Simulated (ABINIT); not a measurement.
# AlAs (F-43m): G0W0 in ABINIT against the screening cutoff in the self-energy, part 2 of 2

Aim: move the screening cutoff in the self-energy of a G0W0 run on AlAs (F-43m) over a wide range.

ABINIT 10.8.3; PBE and many-body steps on it, plane waves. Known limits of the many-body steps: not at the basis limit; exchange with frozen shells missing; no spin-orbit coupling; coarse k mesh.

So far. Step 5 (3.5 Ha): The gap on the mesh goes from 1.44 eV to 2.44 eV, a correction of +1.01 eV. Step 6 (5 Ha): Against the run before, the gap moves by +0.054 eV.

**7. 7.5 Ha**

Level of this step: G0W0 on PBE, plane waves, norm-conserving pseudopotentials (ABINIT).

run.abi

```
acell 3*1.0 Angstrom
rprim 
  -0.000000000000 2.830400000000 2.830400000000
  2.830400000000 0.000000000000 2.830400000000
  2.830400000000 2.830400000000 0.000000000000
ntypat 2
znucl 13 33
natom 2
typat 1 2
xred 
  0.000000000000 0.000000000000 0.000000000000
  0.250000000000 0.250000000000 0.250000000000
pp_dirpath "pseudos"
pseudos "Al.upf, As.upf"
ecut 38
ngkpt 4 4 4
nshiftk 1
shiftk 0 0 0
kptopt 1
chksymbreak 0
istwfk *1
occopt 1
irdwfk 1
optdriver 4
nband 300
gwcalctyp 0
ecutsigx 38
symsigma 1
nkptgw 2
kptgw 
  0.0000000000 0.0000000000 0.0000000000
  0.5000000000 0.5000000000 0.0000000000
bdgw 
  7 13
  8 11
ecuteps 7.5
irdscr 1
ppmodel 1
indata_prefix "in"
outdata_prefix "out"
tmpdata_prefix "tmp"
```

Launch:

```bash
$ OMP_NUM_THREADS=1 mpirun -n 8 abinit run.abi > log
```

The program printed:

```text
.Version 10.8.3 of ABINIT. v10.8.2 released Aug 2026.

 Symmetries : space group F-4 3 m (#216); Bravais cF (face-center cubic)
[... echo of the input left out ...]
== DATASET  1 ==================================================================
-   mpi_nproc: 8, omp_nthreads: 1 (-1 if OMP is not activated)

--- !DatasetInfo
iteration_state: {dtset: 1, }
dimensions: {natom: 2, nkpt: 8, mband: 300, nsppol: 1, nspinor: 1, nspden: 1, mpw: 3479, }
cutoff_energies: {ecut:  38.0, pawecutdg:  -1.0, }
[...]
Band     E0 <VxcDFT>   SigX SigC(E0)      Z dSigC/dE  Sig(E)    E-E0       E
[...]
10   5.009  -8.299  -4.581  -3.845   0.801  -0.248  -8.400  -0.102   4.907
       11   5.873  -8.962  -5.073  -3.885   0.798  -0.253  -8.959   0.004   5.877

== END DATASET(S) ==============================================================
================================================================================

 -outvars: echo values of variables after computation  --------
           etotal      0.0000000000E+00
            nband         300
             nkpt           8
          spgroup         216
 [... the other variables as echoed above ...]

 Calculation completed.
```

It took 13 s on 8 MPI ranks of AMD EPYC 9R45, shared host; peak memory 2.5 GiB; 1.7 min of CPU time.

Numbers from this step:

```yaml
g0w0_gap_on_the_points_computed: 2.532 eV
starting_gap_on_the_mesh: 1.436 eV
k_of_the_valence_top: 0, 0, 0
k_of_the_conduction_bottom: 0.5, 0.5, 0
least_direct_g0w0_gap_on_the_computed_points: 3.104 eV
```

Against the run before, the gap moves by +0.035 eV.

**8. 10 Ha**

run.abi: that of step 7 with these lines changed.

```diff
@@ -35,3 +35,3 @@
   8 11
-ecuteps 7.5
+ecuteps 10
 irdscr 1
```

The program printed:

```text
.Version 10.8.3 of ABINIT. v10.8.2 released Aug 2026.

 Symmetries : space group F-4 3 m (#216); Bravais cF (face-center cubic)
[... echo of the input left out ...]
== DATASET  1 ==================================================================
-   mpi_nproc: 8, omp_nthreads: 1 (-1 if OMP is not activated)

--- !DatasetInfo
iteration_state: {dtset: 1, }
dimensions: {natom: 2, nkpt: 8, mband: 300, nsppol: 1, nspinor: 1, nspden: 1, mpw: 3479, }
cutoff_energies: {ecut:  38.0, pawecutdg:  -1.0, }
[...]
Band     E0 <VxcDFT>   SigX SigC(E0)      Z dSigC/dE  Sig(E)    E-E0       E
[...]
10   5.009  -8.299  -4.581  -3.845   0.801  -0.248  -8.401  -0.102   4.907
       11   5.873  -8.962  -5.073  -3.885   0.798  -0.253  -8.959   0.003   5.877

== END DATASET(S) ==============================================================
================================================================================

 -outvars: echo values of variables after computation  --------
           etotal      0.0000000000E+00
            nband         300
             nkpt           8
          spgroup         216
 [... the other variables as echoed above ...]

 Calculation completed.
```

Wall time 25 s (8 MPI ranks); peak memory 3 GiB.

This step gave:

```yaml
g0w0_gap_on_the_points_computed: 2.538 eV
starting_gap_on_the_mesh: 1.436 eV
k_of_the_valence_top: 0, 0, 0
k_of_the_conduction_bottom: 0.5, 0.5, 0
least_direct_g0w0_gap_on_the_computed_points: 3.103 eV
```

Against the run before, the gap moves by +0.006 eV.

**9. The runs together**

Times are wall times on 8 MPI ranks of AMD EPYC 9R45, shared host, good to a factor of about two. A run's time includes the screening step that it read.

| run | mesh | bands | screening cutoff (eV) | DFT gap (eV) | gap on the mesh (eV) | direct (eV) | ε∞ used | time |
| --- | --- | --- | --- | --- | --- | --- | --- | --- |
| 1 Ha | 4×4×4 | 300 | 27.2 | 1.436 | 2.187 | 2.925 | 14.29 | 25 s |
| 2 Ha | 4×4×4 | 300 | 54.4 | 1.436 | 2.294 | 3.014 | 14.29 | 25 s |
| 3.5 Ha | 4×4×4 | 300 | 95.2 | 1.436 | 2.443 | 3.076 | 14.29 | 26 s |
| 5 Ha | 4×4×4 | 300 | 136.1 | 1.436 | 2.497 | 3.093 | 14.29 | 28 s |
| 7.5 Ha | 4×4×4 | 300 | 204.1 | 1.436 | 2.532 | 3.104 | 14.29 | 35 s |
| 10 Ha | 4×4×4 | 300 | 272.1 | 1.436 | 2.538 | 3.103 | 14.29 | 47 s |

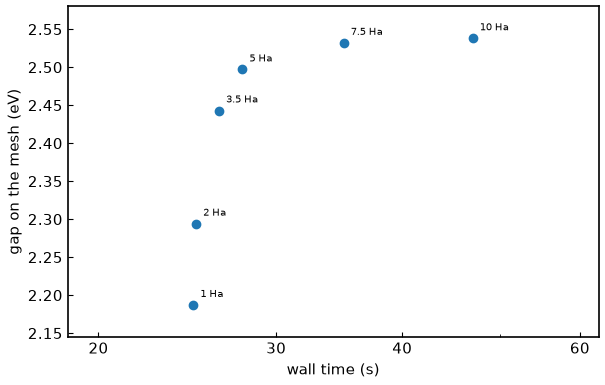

Result against wall time.

**10. Outcome**

| Item | Value |
| --- | --- |
| 1 Ha | 2.187 eV |
| 2 Ha | 2.294 eV |
| 3.5 Ha | 2.443 eV |
| 5 Ha | 2.497 eV |
| 7.5 Ha | 2.532 eV |
| 10 Ha | 2.538 eV |
| known limits | not at the basis limit; exchange with frozen shells missing; no spin-orbit coupling; coarse k mesh |

In words: The setting moved: screening cutoff in the self-energy. From 1 Ha to 10 Ha the gap moves by +0.35 eV. It holds to 0.03 eV from 7.5 Ha on. Bands and screening cutoff are coupled, so a series along one setting does not show full convergence. Bands and cutoff are finite, so the gap is not at the basis limit. The miss can reach some tenths of an eV and take either sign; the mesh is an error of its own. In the G0W0 runs levels were corrected at 2 k points alone, so a gap called «on the mesh» is the least over those, and an edge elsewhere would be missed. The 4×4×4 mesh is coarse for this cell, which bears on the long-range parts of exchange and screening. The norm-conserving file of at least one element keeps a d shell over frozen s and p shells of the same row. Exchange with those shells is missing from the self-energy, an error of 0.3 to 0.9 eV in cases checked, whose sign depends on which edge lies on those atoms. The many-body steps are scalar-relativistic: spin-orbit coupling is not in them.

[Paths, hosts, dates, memory and timing lines, banners, echoed tables and standing remarks are left out of the program output.]

[Logs are printed without paths, hosts, clocks, repeated set-up lines and the standing remarks that a program may print on its own settings, such as how far it seeks lower states.]

[Runs of the session that timed out or met a known fault of the program may be left out.]

[Hosts, paths, dates, database ids (printed as entryN), source tags and the programs' standing remarks are cut or masked in the printed files.]

[G0W0 gaps are taken among the corrected bands and points alone; a level outside them can change the order at an edge.]

[Where the unnamed code stands beside ABINIT at settings called matched, ABINIT's density can come from a denser mesh and the files from another edition; pairs whose starting gaps differed by over 0.03 eV were left out, so agreement reads better than it is.]
